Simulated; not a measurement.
# Ti6Al6H: geometry relaxation (part 1 of 3)

- system: Ti6Al6H (slab, 13 atoms in the cell)
- method: DFT PBE, scalar-relativistic, plane waves, PAW, PAW set soft_1, no spin polarisation

The structure derives from an entry of the Crystallography Open Database. The input holds or restrains some coordinates. Forces given for the steps count only the free coordinates. Figures and captions count atoms from 1; the log counts them from 0 in places.

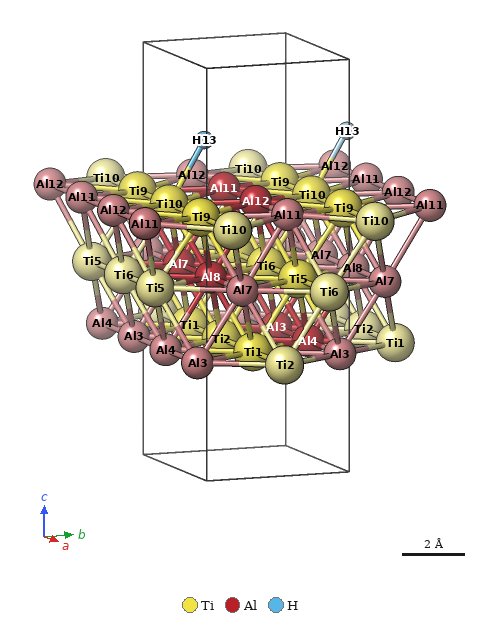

The starting structure (ball-and-stick view of the cell of the calculation, with the vacuum cut short, seen slightly off an axis; neighbours outside the cell are drawn fainter; atoms are numbered from 1 in the order of the input). An atom can appear more than once, as a periodic image.

**Input**
```yaml
crystal:
  lattice:
    - [5.6437148484, 0.0, 0.0]
    - [0.0, 4.9580382202, 0.0]
    - [0.0, 0.0, 20.1871503857]
  atoms:
    - { symbol: Ti, position: [0.0, 0.32392942, 0.1981458464] }
    - { symbol: Ti, position: [0.5, 0.32392942, 0.1981458464] }
    - { symbol: Al, position: [0.25, 0.82392942, 0.1981458464] }
    - { symbol: Al, position: [0.75, 0.82392942, 0.1981458464] }
    - { symbol: Ti, position: [0.0, 0.6376472275, 0.3123548612] }
    - { symbol: Ti, position: [0.5, 0.6376472275, 0.3123548612] }
    - { symbol: Al, position: [0.25, 0.1401678759, 0.3113266788] }
    - { symbol: Al, position: [0.75, 0.1401678759, 0.3113266788] }
    - { symbol: Ti, position: [0.0, 0.9594831277, 0.4225709844] }
    - { symbol: Ti, position: [0.5, 0.9594831277, 0.4225709844] }
    - { symbol: Al, position: [0.25, 0.4565330429, 0.4303306915] }
    - { symbol: Al, position: [0.75, 0.4565330429, 0.4303306915] }
    - { symbol: H, position: [0.5, 1.2065330429, 0.5231509132] }
basis:
  ecutwfc: 420
kpoints:
  mp_grid: { grid: [5, 6, 1] }
hamiltonian:
  xc: pbe
  pseudopotentials: { kind: paw, paw: { folder: soft_1 } }
scf:
  occupations: { method: gaussian, width: 0.1 }
output:
  forces: true
  eigenvalues: true
  write_density: true
  write_potential: true
  elf: true
  volumetric_format: npy
relax:
  adjacent_minimum: "off"
  f_tol: 0.025
  max_steps: 16
  constraints:
    - { sites: [0, 1, 2, 3, 4, 5, 6, 7, 8, 9, 10, 11] }
    - { sites: [12], fix: xy }
efield:
  axis: 3
  dipole_correction: true
  ramp_width: 0.04
```

Run on 4 threads of Arm Neoverse V2, 24 GiB of memory available, shared host.

Command:
```bash
dft run input.yaml --threads 4 --pin off --max-ram 12288MiB --backend cpu --events-out ev --progress --plain --runs-dir out
```

**Log**
```
Engine: dft, aarch64-unknown-linux-gnu
Pseudopotentials: kind: paw
Pseudopotential: Ti, paw, valence charge 12, recommended cutoff 420 eV (normal), [file]
Pseudopotential: Al, paw, valence charge 3, recommended cutoff 420 eV (normal), [file]
Pseudopotential: H, paw, valence charge 1, recommended cutoff 420 eV (normal), [file]
Functional definition: PBE
  parameter kappa = 0.804
  parameter beta = 0.06672455060314922
  exchange = pbe_x(kappa = kappa, mu = beta*pi^2/3)
  correlation = pbe_c(beta = beta)
Crystal: 13 atoms, lattice volume = 564.872 Å³
Basis set: ecut = 420 eV, 11073 PW (Γ), exchange–correlation on 80×72×270 points (8 copies of the dense FFT grid, shifted against one another)
Bands: 59, of which v1, the nominal top of the filled ones, is band 46 counted from 1 (45 counted from 0)
Symmetry: 2 space group operations
Space group: Pm (ITA 6), of the structure as read, at distance tolerance 8.3e-5 Å
k-points: 12 of 30 (time reversal used)
Non-local potential: Ti, projectors of the file, l = 0: 3, l = 1: 2, l = 2: 3, l = 3: 1
Non-local potential: Al, projectors of the file, l = 0: 2, l = 1: 2, l = 2: 1
Non-local potential: H, projectors of the file, l = 0: 2, l = 1: 1
PAW form: soft (Blöchl's): semilocal exchange-correlation on the pseudo side does not see the compensation charge
PAW one-centre angular grid: Ti, 590 points (default); XC on 64 Gauss nodes
PAW one-centre angular grid: Al, 110 points (default); XC on 64 Gauss nodes
PAW one-centre angular grid: H, 110 points (default); XC on 64 Gauss nodes
Initial density: superposition of atomic densities (neutral atoms: chi_scale 0, normalization atom)
Initial wavefunctions: pseudopotential atomic-orbital guess
Functional: x = pbe(κ = 0.804, μ = 0.2195149727645171), c = pbe(β = 0.06672455060314922)
SCF iter   1: F=—  HF=-18242.613299 eV  |F-HF|=—  |Δ(HF+E_count)|=         —  Δρ=3.72e-2  dr2=4.98e1  ethr=3.10e-3  p=0.000 e·Å  D=1.33e-6 V/Å  ΔV_dip=-0.00 eV  dr2_dipole=1.54e-1  V_vac-E_F(+/−)=7.61/7.61 eV  ⟨swp⟩=9.2  Hψ=3602  notcnv=0
efield: sawtooth ramp at fractional position 0.8406 (placed from the atoms, in the widest stretch of the axis that holds none; the zero of the levels goes with the place), width 0.0400; the density the first Hamiltonian is built on has a dipole p = 0.000 e·Å; the dipole correction subtracts the counter field D = 1.33e-6 V/Å, which shifts the + side's vacuum level by -0.00 eV against the − side's; the planar-averaged density in the ramp window peaks in size at 1.6e-6 e/Å³
preconditioner: auto → LDOS  [metal: Δε(μ)=0.024 eV  Ē_g=3.876 eV  σ=0.100 eV  W_gap=0.13  n_scr=84 (ndim 8)  ℏωp=10.2 eV  f_vac=0.517  D(μ)=12.03/eV (n_scr^D=80)  β→1.0]
SCF iter   2: F=—  HF=-18237.531105 eV  |F-HF|=—  |Δ(HF+E_count)|=    5.08e0  Δρ=2.62e-2  dr2=1.42e1  ethr=3.10e-3  p=-0.247 e·Å  D=-7.92e-2 V/Å  ΔV_dip=1.60 eV  dr2_dipole=2.34e0  V_vac-E_F(+/−)=5.41/3.81 eV  ⟨swp⟩=4.0  Hψ=1811  notcnv=0  defer=64
SCF iter   3: F=—  HF=-18237.068063 eV  |F-HF|=—  |Δ(HF+E_count)|=   4.63e-1  Δρ=6.95e-3  dr2=1.06e0  ethr=3.10e-3  p=-0.106 e·Å  D=-3.40e-2 V/Å  ΔV_dip=0.69 eV  dr2_dipole=3.28e-2  V_vac-E_F(+/−)=5.60/4.92 eV  ⟨swp⟩=3.1  Hψ=1353  notcnv=0  defer=65
SCF iter   4: F=—  HF=-18236.974737 eV  |F-HF|=—  |Δ(HF+E_count)|=   9.33e-2  Δρ=2.26e-3  dr2=4.89e-2  ethr=1.17e-3  p=-0.136 e·Å  D=-4.37e-2 V/Å  ΔV_dip=0.88 eV  dr2_dipole=2.98e-4  V_vac-E_F(+/−)=5.27/4.39 eV  ⟨swp⟩=2.3  Hψ=1043  notcnv=0  defer=64
SCF iter   5: F=—  HF=-18236.972257 eV  |F-HF|=—  |Δ(HF+E_count)|=   2.48e-3  Δρ=1.47e-3  dr2=2.32e-2  ethr=5.38e-5  p=-0.135 e·Å  D=-4.31e-2 V/Å  ΔV_dip=0.87 eV  dr2_dipole=2.36e-3  V_vac-E_F(+/−)=5.13/4.26 eV  ⟨swp⟩=2.8  Hψ=1232  notcnv=0  defer=64
SCF iter   6: F=—  HF=-18236.973576 eV  |F-HF|=—  |Δ(HF+E_count)|=   1.32e-3  Δρ=4.70e-4  dr2=1.85e-3  ethr=2.55e-5  p=-0.132 e·Å  D=-4.21e-2 V/Å  ΔV_dip=0.85 eV  dr2_dipole=3.42e-4  V_vac-E_F(+/−)=5.07/4.22 eV  ⟨swp⟩=2.1  Hψ=810  notcnv=0  defer=64
SCF iter   7: F=—  HF=-18236.974502 eV  |F-HF|=—  |Δ(HF+E_count)|=   9.25e-4  Δρ=2.08e-4  dr2=5.28e-4  ethr=2.03e-6  p=-0.128 e·Å  D=-4.11e-2 V/Å  ΔV_dip=0.83 eV  dr2_dipole=2.75e-7  V_vac-E_F(+/−)=5.04/4.21 eV  ⟨swp⟩=2.0  Hψ=919  notcnv=0  defer=64
SCF iter   8: F=—  HF=-18236.974573 eV  |F-HF|=—  |Δ(HF+E_count)|=   7.11e-5  Δρ=5.90e-5  dr2=3.70e-5  ethr=5.80e-7  p=-0.127 e·Å  D=-4.06e-2 V/Å  ΔV_dip=0.82 eV  dr2_dipole=1.41e-6  V_vac-E_F(+/−)=5.03/4.21 eV  ⟨swp⟩=2.0  Hψ=805  notcnv=0  defer=64
SCF iter   9: F=-18236.974586 eV  HF=-18236.974589 eV  |F-HF|=2.27e-6  |Δ(HF+E_count)|=   1.59e-5  Δρ=2.55e-5  dr2=5.40e-6  ethr=1.72e-8  p=-0.127 e·Å  D=-4.05e-2 V/Å  ΔV_dip=0.82 eV  dr2_dipole=8.16e-8  V_vac-E_F(+/−)=5.03/4.21 eV  ⟨swp⟩=27.2  Hψ=8160  notcnv=0
SCF 1 converged in 9 iterations: F = -18236.974586 eV  dr2 = 5.40e-6
  greatest PAW one-centre occupation: 0.999 electrons in one spin orbital (limit 2), on the Ti atom at site 0 (counted from 0), in its partial waves of l = 0
relax step   1: F+E_penalty+E_count = -18236.97458638 eV  Δ(F+E_penalty+E_count) = +0.000e0 eV  max|allowed force component| = 1.646e0 eV/Å  Δτ_max = 0.0000 Å  (9 SCF iters, dr2 threshold 1.56e-5 eV, accepted)
Initial density: handed on by an earlier stage of this run
Initial wavefunctions: those handed on with the density
iter 1 solved again at ethr=6.72e-5 eV; its pass at ethr=3.10e-3 eV (dr2=6.11e-2 eV) is discarded
SCF iter   1: F=—  HF=-18237.294925 eV  |F-HF|=—  |Δ(HF+E_count)|=         —  Δρ=2.29e-3  dr2=6.50e-2  ethr=6.72e-5  p=-0.127 e·Å  D=-4.05e-2 V/Å  ΔV_dip=0.82 eV  dr2_dipole=1.59e-3  V_vac-E_F(+/−)=5.03/4.21 eV  ⟨swp⟩=2.0  Hψ=2136  notcnv=0  defer=39
efield: sawtooth ramp at fractional position 0.8406 (handed on by an earlier solve), width 0.0400; the density the first Hamiltonian is built on has a dipole p = -0.127 e·Å; the dipole correction subtracts the counter field D = -4.05e-2 V/Å, which shifts the + side's vacuum level by +0.82 eV against the − side's; the planar-averaged density in the ramp window peaks in size at 3.7e-6 e/Å³
preconditioner: auto → LDOS  [metal: Δε(μ)=0.009 eV  Ē_g=3.575 eV  σ=0.100 eV  W_gap=0.05  n_scr=84 (ndim 8)  ℏωp=10.2 eV  f_vac=0.541  D(μ)=15.87/eV (n_scr^D=104)  β→1.0]
SCF iter   2: F=—  HF=-18237.286494 eV  |F-HF|=—  |Δ(HF+E_count)|=   8.43e-3  Δρ=7.53e-4  dr2=4.63e-3  ethr=6.72e-5  p=-0.108 e·Å  D=-3.45e-2 V/Å  ΔV_dip=0.70 eV  dr2_dipole=1.27e-3  V_vac-E_F(+/−)=4.91/4.21 eV  ⟨swp⟩=2.0  Hψ=865  notcnv=0  defer=39
SCF iter   3: F=—  HF=-18237.286941 eV  |F-HF|=—  |Δ(HF+E_count)|=   4.47e-4  Δρ=5.04e-4  dr2=2.81e-3  ethr=5.09e-6  p=-0.102 e·Å  D=-3.27e-2 V/Å  ΔV_dip=0.66 eV  dr2_dipole=1.34e-4  V_vac-E_F(+/−)=4.87/4.21 eV  ⟨swp⟩=2.5  Hψ=1188  notcnv=0  defer=39
SCF iter   4: F=—  HF=-18237.286714 eV  |F-HF|=—  |Δ(HF+E_count)|=   2.27e-4  Δρ=1.01e-4  dr2=1.20e-4  ethr=3.09e-6  p=-0.099 e·Å  D=-3.18e-2 V/Å  ΔV_dip=0.64 eV  dr2_dipole=5.60e-7  V_vac-E_F(+/−)=4.85/4.21 eV  ⟨swp⟩=2.0  Hψ=1057  notcnv=0  defer=39
SCF iter   5: F=-18237.286700 eV  HF=-18237.286723 eV  |F-HF|=2.26e-5  |Δ(HF+E_count)|=   8.46e-6  Δρ=5.81e-5  dr2=3.46e-5  ethr=1.10e-7  p=-0.098 e·Å  D=-3.14e-2 V/Å  ΔV_dip=0.63 eV  dr2_dipole=1.21e-6  V_vac-E_F(+/−)=4.85/4.21 eV  ⟨swp⟩=23.3  Hψ=7466  notcnv=0
SCF 2 converged in 5 iterations: F = -18237.286700 eV  dr2 = 3.46e-5
relax step   2: F+E_penalty+E_count = -18237.28670007 eV  Δ(F+E_penalty+E_count) = -3.121e-1 eV  max|allowed force component| = 1.532e0 eV/Å  Δτ_max = 0.1950 Å  (5 SCF iters, dr2 threshold 1.00e-4 eV, accepted)
SCF iter   1: F=—  HF=-18237.570940 eV  |F-HF|=—  |Δ(HF+E_count)|=         —  Δρ=2.80e-3  dr2=9.44e-2  ethr=7.15e-4  p=-0.098 e·Å  D=-3.14e-2 V/Å  ΔV_dip=0.63 eV  dr2_dipole=4.36e-3  V_vac-E_F(+/−)=4.85/4.22 eV  ⟨swp⟩=2.9  Hψ=1279  notcnv=0  defer=46
efield: sawtooth ramp at fractional position 0.8406 (handed on by an earlier solve), width 0.0400; the density the first Hamiltonian is built on has a dipole p = -0.098 e·Å; the dipole correction subtracts the counter field D = -3.14e-2 V/Å, which shifts the + side's vacuum level by +0.63 eV against the − side's; the planar-averaged density in the ramp window peaks in size at 4.0e-6 e/Å³
preconditioner: auto → LDOS  [metal: Δε(μ)=0.011 eV  Ē_g=3.600 eV  σ=0.100 eV  W_gap=0.06  n_scr=84 (ndim 8)  ℏωp=10.2 eV  f_vac=0.544  D(μ)=15.98/eV (n_scr^D=108)  β→1.0]
SCF iter   2: F=—  HF=-18237.560311 eV  |F-HF|=—  |Δ(HF+E_count)|=   1.06e-2  Δρ=9.65e-4  dr2=5.18e-3  ethr=1.04e-4  p=-0.081 e·Å  D=-2.58e-2 V/Å  ΔV_dip=0.52 eV  dr2_dipole=3.89e-4  V_vac-E_F(+/−)=4.73/4.21 eV  ⟨swp⟩=2.0  Hψ=1021  notcnv=0  defer=45
SCF iter   3: F=—  HF=-18237.560627 eV  |F-HF|=—  |Δ(HF+E_count)|=   3.16e-4  Δρ=5.80e-4  dr2=3.88e-3  ethr=5.69e-6  p=-0.077 e·Å  D=-2.48e-2 V/Å  ΔV_dip=0.50 eV  dr2_dipole=2.56e-4  V_vac-E_F(+/−)=4.71/4.21 eV  ⟨swp⟩=3.0  Hψ=1276  notcnv=0  defer=45
SCF iter   4: F=—  HF=-18237.560330 eV  |F-HF|=—  |Δ(HF+E_count)|=   2.97e-4  Δρ=1.78e-4  dr2=4.90e-4  ethr=4.26e-6  p=-0.075 e·Å  D=-2.40e-2 V/Å  ΔV_dip=0.49 eV  dr2_dipole=2.65e-5  V_vac-E_F(+/−)=4.70/4.21 eV  ⟨swp⟩=2.0  Hψ=900  notcnv=0  defer=45
SCF iter   5: F=-18237.560277 eV  HF=-18237.560316 eV  |F-HF|=3.89e-5  |Δ(HF+E_count)|=   1.44e-5  Δρ=7.12e-5  dr2=5.53e-5  ethr=1.10e-7  p=-0.073 e·Å  D=-2.35e-2 V/Å  ΔV_dip=0.47 eV  dr2_dipole=1.67e-6  V_vac-E_F(+/−)=4.68/4.21 eV  ⟨swp⟩=23.4  Hψ=7296  notcnv=0
SCF 3 converged in 5 iterations: F = -18237.560277 eV  dr2 = 5.53e-5
relax step   3: F+E_penalty+E_count = -18237.56027674 eV  Δ(F+E_penalty+E_count) = -2.736e-1 eV  max|allowed force component| = 1.242e0 eV/Å  Δτ_max = 0.1950 Å  (5 SCF iters, dr2 threshold 1.00e-4 eV, accepted)
SCF iter   1: F=—  HF=-18237.769733 eV  |F-HF|=—  |Δ(HF+E_count)|=         —  Δρ=3.46e-3  dr2=1.44e-1  ethr=1.04e-3  p=-0.073 e·Å  D=-2.35e-2 V/Å  ΔV_dip=0.47 eV  dr2_dipole=1.05e-2  V_vac-E_F(+/−)=4.69/4.22 eV  ⟨swp⟩=2.6  Hψ=1278  notcnv=0  defer=44
efield: sawtooth ramp at fractional position 0.8406 (handed on by an earlier solve), width 0.0400; the density the first Hamiltonian is built on has a dipole p = -0.073 e·Å; the dipole correction subtracts the counter field D = -2.35e-2 V/Å, which shifts the + side's vacuum level by +0.47 eV against the − side's; the planar-averaged density in the ramp window peaks in size at 4.5e-6 e/Å³
preconditioner: auto → LDOS  [metal: Δε(μ)=0.017 eV  Ē_g=3.626 eV  σ=0.100 eV  W_gap=0.10  n_scr=84 (ndim 8)  ℏωp=10.2 eV  f_vac=0.546  D(μ)=16.07/eV (n_scr^D=108)  β→1.0]
SCF iter   2: F=—  HF=-18237.755456 eV  |F-HF|=—  |Δ(HF+E_count)|=   1.43e-2  Δρ=1.21e-3  dr2=8.32e-3  ethr=1.58e-4  p=-0.059 e·Å  D=-1.89e-2 V/Å  ΔV_dip=0.38 eV  dr2_dipole=3.99e-4  V_vac-E_F(+/−)=4.59/4.21 eV  ⟨swp⟩=2.0  Hψ=1035  notcnv=0  defer=44
SCF iter   3: F=—  HF=-18237.755774 eV  |F-HF|=—  |Δ(HF+E_count)|=   3.19e-4  Δρ=6.66e-4  dr2=5.43e-3  ethr=9.15e-6  p=-0.057 e·Å  D=-1.81e-2 V/Å  ΔV_dip=0.37 eV  dr2_dipole=3.93e-4  V_vac-E_F(+/−)=4.58/4.21 eV  ⟨swp⟩=2.9  Hψ=1272  notcnv=0  defer=44
SCF iter   4: F=—  HF=-18237.755428 eV  |F-HF|=—  |Δ(HF+E_count)|=   3.46e-4  Δρ=2.95e-4  dr2=1.22e-3  ethr=5.97e-6  p=-0.055 e·Å  D=-1.75e-2 V/Å  ΔV_dip=0.35 eV  dr2_dipole=8.83e-5  V_vac-E_F(+/−)=4.56/4.21 eV  ⟨swp⟩=1.8  Hψ=760  notcnv=0  defer=44
SCF iter   5: F=-18237.755302 eV  HF=-18237.755371 eV  |F-HF|=6.93e-5  |Δ(HF+E_count)|=   5.70e-5  Δρ=8.00e-5  dr2=8.85e-5  ethr=1.10e-7  p=-0.053 e·Å  D=-1.70e-2 V/Å  ΔV_dip=0.34 eV  dr2_dipole=3.97e-6  V_vac-E_F(+/−)=4.55/4.21 eV  ⟨swp⟩=24.1  Hψ=8015  notcnv=0
SCF 4 converged in 5 iterations: F = -18237.755302 eV  dr2 = 8.85e-5
  Residual-converged pass: ⟨swp⟩=1.1  Hψ=757  notcnv=0  max |occ|·‖R‖ = 7.0e-9 eV (tolerance 1.0e-8 eV)  dr2=8.85e-5  dr2_onsite=3.44e-6  max |Δocc| = 3.8e-11
relax step   4: F+E_penalty+E_count = -18237.75530172 eV  Δ(F+E_penalty+E_count) = -1.950e-1 eV  max|allowed force component| = 7.198e-1 eV/Å  Δτ_max = 0.1950 Å  (5 SCF iters, dr2 threshold 1.00e-4 eV, accepted)
```
